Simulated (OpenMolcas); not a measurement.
# Run report: Cr⁴⁺, multiconfigurational calculation

Cr⁴⁺, among 4 point charges of −1 e at 2.07 Å, tetrahedron (Td), whose field is part of the energies. Computed at this level: state-averaged CASSCF, active space 2 electrons in the shell 3d, basis ANO-RCC-VDZP, DKH2 scalar Hamiltonian, spin-orbit coupling by RASSI with atomic mean-field integrals (OpenMolcas).

## The input
```
&GATEWAY
Coord
1

Cr 0.0 0.0 0.0
Basis=ANO-RCC-VDZP
Group=NoSym
NoMove
AngMom=0.0 0.0 0.0
AMFI
XField
4 Angstrom 0
1.195115 1.195115 1.195115 -1.000000
1.195115 -1.195115 -1.195115 -1.000000
-1.195115 1.195115 -1.195115 -1.000000
-1.195115 -1.195115 1.195115 -1.000000
&SEWARD
&RASSCF
FileOrb=start.orb
Symmetry=1
Spin=3
nActEl=2 0 0
Inactive=9
Ras2=5
CIRoot=10 10 1
SDav=10
CIMx=300
Iter=120 100
PrWF=0.3
OrbListing=Nothing
MaxOrb=0
>>> COPY $Project.JobIph JOB001
&RASSCF
FileOrb=start.orb
Symmetry=1
Spin=1
nActEl=2 0 0
Inactive=9
Ras2=5
CIRoot=15 15 1
SDav=15
CIMx=300
Iter=120 100
PrWF=0.3
OrbListing=Nothing
MaxOrb=0
>>> COPY $Project.JobIph JOB002
&RASSI
NrOfJobIphs=2 10 15
1 2 3 4 5 6 7 8 9 10
1 2 3 4 5 6 7 8 9 10 11 12 13 14 15
IphNames
JOB001
JOB002
EJob
SpinOrbit
DIPRint=1.0
SOCoupling=1000.0
Subsets=2
Property=9
'ANGMOM' 1 'ANGMOM' 2 'ANGMOM' 3 'MLTPL  1' 1 'MLTPL  1' 2 'MLTPL  1' 3
'AMFI' 1 'AMFI' 2 'AMFI' 3
SOProperty=3
'ANGMOM' 1 'ANGMOM' 2 'ANGMOM' 3
```

The file start.orb holds starting orbitals from an earlier step. A driver script formed the levels outside the program, from RASSI's spin-orbit matrix and the active-space energies, averaged over the components of each term or state.

Hardware: 1 thread of Arm Neoverse V2, 24 GiB of memory available, shared host.

Launched with:
```bash
OMP_NUM_THREADS=1 MOLCAS_MEM=1689 MOLCAS_PROJECT=a pymolcas a.inp > a.log  # once for each step of the input, in one work folder
```

## Log (extracts)
```
--- SEWARD ---
Basis set label: CR.ANO-RCC...5S4P2D1F.

      Electronic valence basis set:
      ------------------
      Associated Effective Charge  24.000000 au
      Associated Actual Charge     24.000000 au
      Nuclear Model: Point charge

      Shell  nPrim  nBasis  Cartesian Spherical Contaminant
         s      21       5        X
         p      15       4        X
         d      10       2                 X
         f       6       1                 X
                  Relativistic Douglas-Kroll-Hess integrals:
                    - DKH order of Hamiltonian: 2
                    - DKH order of Properties : 0
                  Atomic mean-field integrals
--- RASSCF ---
Wave function specifications:
      -----------------------------

      Number of closed shell electrons          18
      Number of electrons in active shells       2
      Max number of holes in RAS1 space          0
      Max nr of electrons in RAS3 space          0
      Number of inactive orbitals                9
      Number of active orbitals                  5
      Number of secondary orbitals              20
      Spin quantum number                      1.0
      State symmetry                             1
Orbital specifications:
      -----------------------

      Symmetry species                           1
                                                 a
      Frozen orbitals                            0
      Inactive orbitals                          9
      Active orbitals                            5
      RAS1 orbitals                              0
      RAS2 orbitals                              5
      RAS3 orbitals                              0
      Secondary orbitals                        20
      Deleted orbitals                           0
      Number of basis functions                 34
      Number of CSFs                            10
      Number of root(s) required                10
      Iter CI   SX   CI       RASSCF       Energy    max ROT     max BLB   max BLB  Level Ln srch  Step   QN
          iter iter root      energy       change     param      element    value   shift minimum  type update
 Nr of preliminary CI iterations:   1
      Total energies have been shifted. Add                -1000.00 au
        1   1    7    0   -49.61044368    0.00E+00  -2.88E-01*   8  21 1 -5.93E-01*  0.00   0.00    SX    NO
        2   1    6    0   -50.05055718   -4.40E-01* -3.09E-02    7  20 1  1.76E-01*  0.00   0.00    SX    NO
        3   1    6    0   -50.06167675   -1.11E-02* -2.41E-02    8  21 1 -2.98E-02*  0.00   0.00    SX    NO
        4   1    5    0   -50.06278225   -1.11E-03* -9.75E-03    7  20 1  1.50E-02*  0.00   0.00    SX    NO
        5   1    5    0   -50.06297360   -1.91E-04* -2.93E-03    9  22 1 -6.23E-03*  0.00   0.69    QN   YES
        6   1    4    0   -50.06302135   -4.78E-05* -2.56E-04    8  21 1 -1.33E-04*  0.00   1.02    QN   YES
        7   1    4    0   -50.06302141   -5.68E-08*  9.92E-05   10  19 1 -4.52E-05   0.00   0.69    QN   YES
        8   1    3    0   -50.06302143   -1.62E-08* -1.75E-06    8  13 1  6.83E-06   0.00   1.00    QN   YES
        9   1    3    0   -50.06302143   -5.57E-11  -8.00E-07    7  11 1  2.15E-06   0.00   1.33    QN   YES
      Convergence after  9 iterations
       10   1    3    0   -50.06302143   -5.00E-12  -8.00E-07    6  16 1 -4.57E-08   0.00   1.33    QN   YES
      Natural orbitals and occupation numbers for root  1
      sym 1:  -0.000000   0.000000   1.000000   0.000000   1.000000
      Natural orbitals and occupation numbers for root  2
      sym 1:   0.684605  -0.000000   0.684605   0.315395   0.315395
      Natural orbitals and occupation numbers for root  3
      sym 1:   0.597564   0.000000   0.597564   0.402436   0.402436
::    RASSCF root number  1 Total energy:  -1050.09235944
::    RASSCF root number  2 Total energy:  -1050.08969482
::    RASSCF root number  3 Total energy:  -1050.08969482
::    RASSCF root number  4 Total energy:  -1050.08969482
::    RASSCF root number  5 Total energy:  -1050.08756972
::    RASSCF root number  6 Total energy:  -1050.08756972
::    RASSCF root number  7 Total energy:  -1050.08756972
::    RASSCF root number  8 Total energy:  -1050.00202040
::    RASSCF root number  9 Total energy:  -1050.00202040
::    RASSCF root number 10 Total energy:  -1050.00202040
--- RASSCF ---
Wave function specifications:
      -----------------------------

      Number of closed shell electrons          18
      Number of electrons in active shells       2
      Max number of holes in RAS1 space          0
      Max nr of electrons in RAS3 space          0
      Number of inactive orbitals                9
      Number of active orbitals                  5
      Number of secondary orbitals              20
      Spin quantum number                      0.0
      State symmetry                             1
Orbital specifications:
      -----------------------

      Symmetry species                           1
                                                 a
      Frozen orbitals                            0
      Inactive orbitals                          9
      Active orbitals                            5
      RAS1 orbitals                              0
      RAS2 orbitals                              5
      RAS3 orbitals                              0
      Secondary orbitals                        20
      Deleted orbitals                           0
      Number of basis functions                 34
      Number of CSFs                            15
      Number of root(s) required                15
      Iter CI   SX   CI       RASSCF       Energy    max ROT     max BLB   max BLB  Level Ln srch  Step   QN
          iter iter root      energy       change     param      element    value   shift minimum  type update
 Nr of preliminary CI iterations:   1
      Total energies have been shifted. Add                -1000.00 au
        1   1    5    0   -49.97797894    0.00E+00  -1.73E-02   14  27 1 -8.65E-03*  0.00   0.00    SX    NO
        2   1    5    0   -49.97851444   -5.35E-04*  4.79E-03    7  20 1 -8.42E-03*  0.00   0.00    SX    NO
        3   1    5    0   -49.97856827   -5.38E-05*  2.12E-03    7  20 1  3.20E-03*  0.00   0.00    SX    NO
        4   1    5    0   -49.97857766   -9.39E-06*  8.84E-04    7  20 1 -1.36E-03*  0.00   0.00    SX    NO
        5   1    5    0   -49.97857937   -1.71E-06*  2.60E-04    7  20 1  5.76E-04*  0.00   0.70    QN   YES
        6   1    3    0   -49.97857975   -3.83E-07* -1.07E-05   10  19 1 -3.24E-06   0.00   1.00    QN   YES
        7   1    3    0   -49.97857975   -8.98E-11   3.18E-06   10  19 1  1.37E-06   0.00   0.70    QN   YES
      Convergence after  7 iterations
        8   1    3    0   -49.97857975   -1.91E-11   3.18E-06    8  10 1 -1.16E-07   0.00   0.70    QN   YES
      Natural orbitals and occupation numbers for root  1
      sym 1:   0.003918   0.397082   0.638442   0.322115   0.638442
      Natural orbitals and occupation numbers for root  2
      sym 1:   0.478159   0.084995   0.638442   0.159962   0.638442
      Natural orbitals and occupation numbers for root  3
      sym 1:   0.539216   0.514696   0.017520   0.565371   0.363197
::    RASSCF root number  1 Total energy:  -1050.01752193
::    RASSCF root number  2 Total energy:  -1050.01752193
::    RASSCF root number  3 Total energy:  -1050.01574247
::    RASSCF root number  4 Total energy:  -1050.01574247
::    RASSCF root number  5 Total energy:  -1050.01574247
::    RASSCF root number  6 Total energy:  -1049.97744821
::    RASSCF root number  7 Total energy:  -1049.97681545
::    RASSCF root number  8 Total energy:  -1049.97681545
::    RASSCF root number  9 Total energy:  -1049.97681545
::    RASSCF root number 10 Total energy:  -1049.97620275
::    RASSCF root number 11 Total energy:  -1049.97620275
::    RASSCF root number 12 Total energy:  -1049.97508857
::    RASSCF root number 13 Total energy:  -1049.97508857
::    RASSCF root number 14 Total energy:  -1049.97508857
::    RASSCF root number 15 Total energy:  -1049.81085922
--- RASSI ---
SPIN-FREE ENERGIES:
  (Shifted by EMIN (a.u.) =      -1050.0923594387)

 SF State       Relative EMIN(au)   Rel lowest level(eV)    D:o, cm**(-1)      L_eff

     1             0.0000000000        0.0000000000              0.0000         3.0
     2             0.0026646171        0.0725079262            584.8159         3.0
     3             0.0026646171        0.0725079262            584.8159         3.0
     4             0.0026646171        0.0725079262            584.8159         3.0
     5             0.0047897174        0.1303348504           1051.2215         3.0
     6             0.0047897174        0.1303348504           1051.2215         3.0
     7             0.0047897174        0.1303348504           1051.2215         3.0
    11             0.0748375081        2.0364323392          16424.9345         2.0
    12             0.0748375081        2.0364323392          16424.9345         2.0
    13             0.0766169675        2.0848538954          16815.4807         2.0
    14             0.0766169675        2.0848538954          16815.4807         2.0
    15             0.0766169675        2.0848538954          16815.4807         2.0
    10             0.0903390363        2.4582504105          19827.1267         1.0
     8             0.0903390363        2.4582504105          19827.1267         1.0
     9             0.0903390363        2.4582504105          19827.1267         1.0
    16             0.1149112257        3.1268937466          25220.0989         4.0
    17             0.1155439839        3.1441119745          25358.9733         4.0
    18             0.1155439839        3.1441119745          25358.9733         4.0
    19             0.1155439839        3.1441119745          25358.9733         4.0
    20             0.1161566900        3.1607845575          25493.4467         4.0
    21             0.1161566900        3.1607845575          25493.4467         4.0
    22             0.1172708663        3.1911028391          25737.9802         4.0
    23             0.1172708663        3.1911028391          25737.9802         4.0
    24             0.1172708663        3.1911028391          25737.9802         4.0
    25             0.2815002206        7.6600112324          61782.1572         0.0
     Dipole printing threshold changed to   1.00000000E+00

++ Dipole transition strengths (spin-free states):
   -----------------------------------------------
     for osc. strength at least  1.00000000E+00

  ( Max oscillator strength is only    5.6711785334847582E-007 )
--
Eigenvalues of complex Hamiltonian:
   -----------------------------------
  (Shifted by EMIN (a.u.) =      -1050.0923594387)

 SO State       Relative EMIN(au)   Rel lowest level(eV)    D:o, cm**(-1)     J-value

     1            -0.0015107636        0.0000000000              0.0000         1.9
     2            -0.0015107636        0.0000000000              0.0000         1.8
     3            -0.0015107636        0.0000000000              0.0000         1.8
     4             0.0006526262        0.0588688362            474.8092         2.0
     5             0.0006526262        0.0588688362            474.8092         1.3
     6             0.0018893934        0.0925229867            746.2482         2.4
     7             0.0023903254        0.1061540400            856.1901         2.4
     8             0.0023903254        0.1061540400            856.1901         2.4
     9             0.0023903254        0.1061540400            856.1901         2.5
    10             0.0024151946        0.1068307660            861.6482         2.8
    11             0.0024151946        0.1068307660            861.6482         2.2
    12             0.0024151946        0.1068307660            861.6482         2.3
    13             0.0049326410        0.1753339723           1414.1639         3.2
    14             0.0049326410        0.1753339723           1414.1639         2.8
    15             0.0049326410        0.1753339723           1414.1639         2.8
    16             0.0059288703        0.2024427521           1632.8109         2.8
    17             0.0059288703        0.2024427521           1632.8109         3.5
    18             0.0065665300        0.2197943563           1772.7610         3.5
    19             0.0065665300        0.2197943563           1772.7610         3.7
    20             0.0065665300        0.2197943563           1772.7610         2.1
    21             0.0070905170        0.2340527696           1887.7629         3.2
    22             0.0746232921        2.0717131981          16709.4938         2.0
    23             0.0746232921        2.0717131981          16709.4938         1.0
    24             0.0763499784        2.1186987244          17088.4577         1.2
    25             0.0763499784        2.1186987244          17088.4577         1.7
    26             0.0763499784        2.1186987244          17088.4577         1.8
    27             0.0887182127        2.4552555264          19802.9713         0.0
    28             0.0895652860        2.4783055656          19988.8824         0.8
    29             0.0895652860        2.4783055656          19988.8824         0.8
    30             0.0895652860        2.4783055656          19988.8824         0.7
    31             0.0914037778        2.5283334738          20392.3847         1.5
    32             0.0914037778        2.5283334738          20392.3847         1.7
    33             0.0914519262        2.5296436587          20402.9521         1.4
    34             0.0914519262        2.5296436587          20402.9521         1.7
    35             0.0914519262        2.5296436587          20402.9521         1.5
    36             0.1149332050        3.1686018054          25556.4971         3.2
    37             0.1155655679        3.1858092776          25695.2847         2.3
    38             0.1155655679        3.1858092776          25695.2847         3.6
    39             0.1155655679        3.1858092776          25695.2847         3.5
    40             0.1161790027        3.2025016880          25829.9181         2.8
    41             0.1161790027        3.2025016880          25829.9181         3.5
Weights of the five most important spin-orbit-free states for each spin-orbit state.

 SO State  Total energy (au)           Spin-free states, spin, and weights
 -------------------------------------------------------------------------------------------------------
    1        -0.001511       1 1.0  0.6695    3 1.0  0.1387    4 1.0  0.0888    2 1.0  0.0744    7 1.0  0.0132
    2        -0.001511       1 1.0  0.6695    4 1.0  0.1452    2 1.0  0.1369    3 1.0  0.0198    5 1.0  0.0123
    3        -0.001511       1 1.0  0.6695    3 1.0  0.1434    2 1.0  0.0906    4 1.0  0.0679    5 1.0  0.0102
    4         0.000653       4 1.0  0.2584    7 1.0  0.1912    3 1.0  0.1626    5 1.0  0.1575    2 1.0  0.1316
    5         0.000653       2 1.0  0.2368    3 1.0  0.2058    6 1.0  0.2000    5 1.0  0.1401    4 1.0  0.1100
    6         0.001889       4 1.0  0.3333    3 1.0  0.3333    2 1.0  0.3333    1 1.0  0.0000    5 1.0  0.0000
    7         0.002390       1 1.0  0.2528    6 1.0  0.1959    4 1.0  0.1424    7 1.0  0.1382    5 1.0  0.1170
    8         0.002390       7 1.0  0.2553    1 1.0  0.2528    5 1.0  0.1490    3 1.0  0.1432    2 1.0  0.1381
    9         0.002390       1 1.0  0.2528    6 1.0  0.2085    5 1.0  0.1850    4 1.0  0.1389    3 1.0  0.0788
   10         0.002415       4 1.0  0.3764    3 1.0  0.2693    2 1.0  0.2027    6 1.0  0.0656    5 1.0  0.0527
   11         0.002415       4 1.0  0.4230    2 1.0  0.2365    3 1.0  0.1890    6 1.0  0.0631    7 1.0  0.0484
   12         0.002415       2 1.0  0.4093    3 1.0  0.3901    7 1.0  0.0699    5 1.0  0.0587    4 1.0  0.0490
```

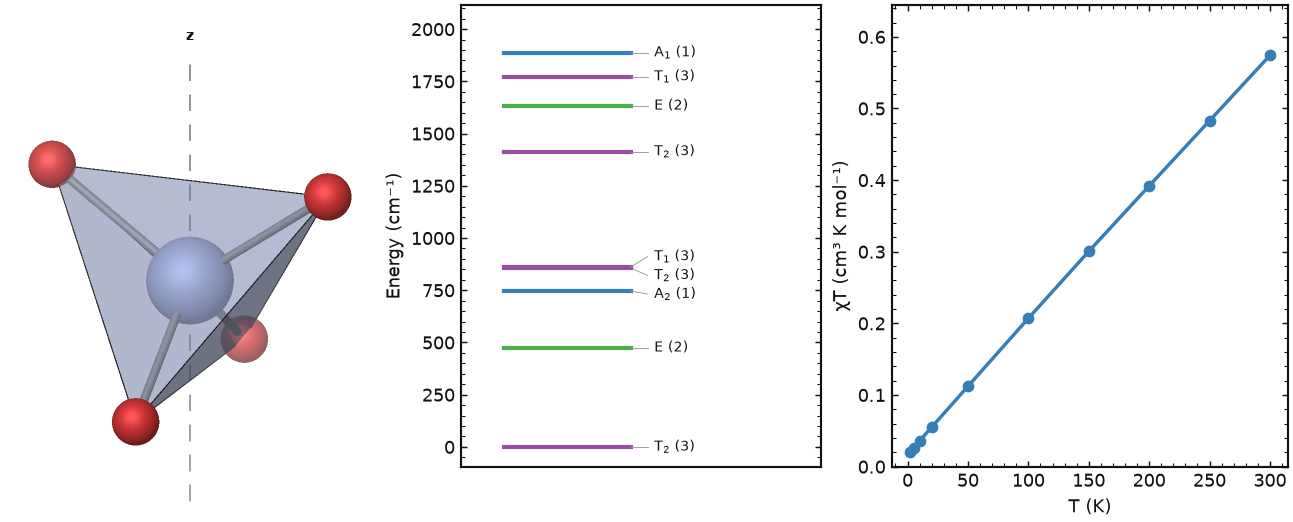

**Figure 1.** Cr⁴⁺ (3d²) among 4 point charges of −1 e at 2.07 Å, arranged as: tetrahedron (Td), with its levels and susceptibility. Labels give the representation in O, Td, D4 or D3 as the site allows (double group for half-integer spin) where it could be assigned and, in brackets, the degeneracy; spin-free states, where drawn, share the zero of the spin-orbit levels. Powder susceptibility by Van Vleck's formula. The ground level is T₂, 3-fold degenerate, 100 % from states of spin multiplicity 3. The next level lies at 475 cm⁻¹ (E). χT is 0.0209 cm³ K mol⁻¹ at 2 K and 0.574 at 300 K, an effective moment of 2.14 μB.

## Results in brief

```tsv
quantity	value
outcome	converged
energy of the lowest spin-free term	−1050.09236 hartree
energy of the lowest spin-orbit level	−1050.09387 hartree
largest spread among components of a term	0.0 cm⁻¹
wall time	4.2 s
```

## Remarks

Without dynamic correlation the splittings between terms come out too large, often by 20 to 50 %. Limits: point charges lack covalency, field too small at true ligand charges.
